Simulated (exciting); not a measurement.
# X-ray absorption near the Se K edge of ZnSe from the Bethe–Salpeter equation

Stilleite (ZnSe), cubic, space group F4̄3m (No. 216), a = 5.668 Å. The absorbing Se atom has four Zn at 2.45 Å as nearest neighbours. The all-electron program exciting solved the Bethe–Salpeter equation for the Se K edge on PBE bands, with 18 empty bands on 5 × 5 × 5 k-points and a Lorentzian half width of 1.17 eV. One curve leaves out the interaction between the excited electron and the core hole.

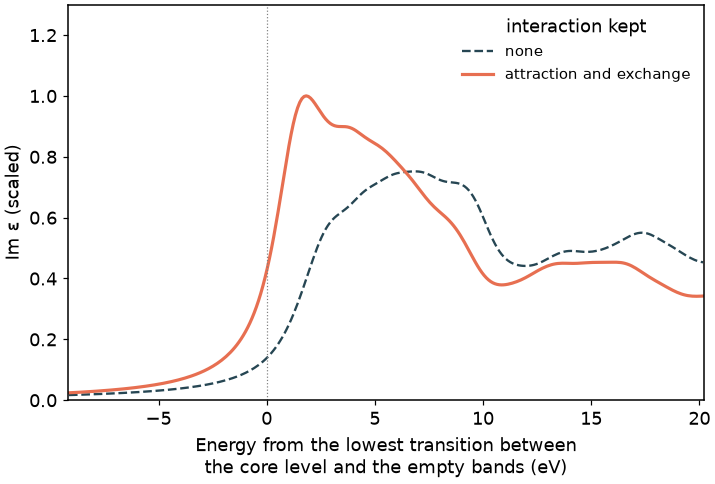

In the range drawn the curve without any interaction is highest at 6.8 eV, the one with the full interaction at 1.8 eV. Of the absorption drawn, the part below 3 eV rises from 13 to 27 %: the attraction between the electron and the hole moves weight down. The first bright line lies 0.3 eV above the plot's zero but 0.4 eV below the lowest transition that this mesh of k-points holds: the core hole attracts the electron, but whether it binds it this run doesn't tell. On 125 k-points such energies aren't converged. With 125 k-points the small features at higher energy aren't all real. The computed onset is no measured edge energy, so only energy differences are shown.

Wall times in the study that this comes from, which may hold more runs than are used here (exciting, PBE, LAPW, ZnSe, 2 atoms), on shared hosts:

| run | k-mesh | empty bands | hardware | runs | wall time |
| --- | --- | --- | --- | --- | --- |
| SCF | 4×4×4 | – | 4 MPI ranks of Arm Neoverse V2 | 2 | 14 s each |
| core-level BSE | 5×5×5 | 18 | 4 MPI ranks of Arm Neoverse V2 | 1 | 13 min |
| independent-particle core spectrum, from stored matrix elements | 5×5×5 | 18 | 4 threads of Arm Neoverse V2 | 1 | 1.5 s |

Each time is that of one step. Some steps read the files of earlier runs, which need not all be listed here.
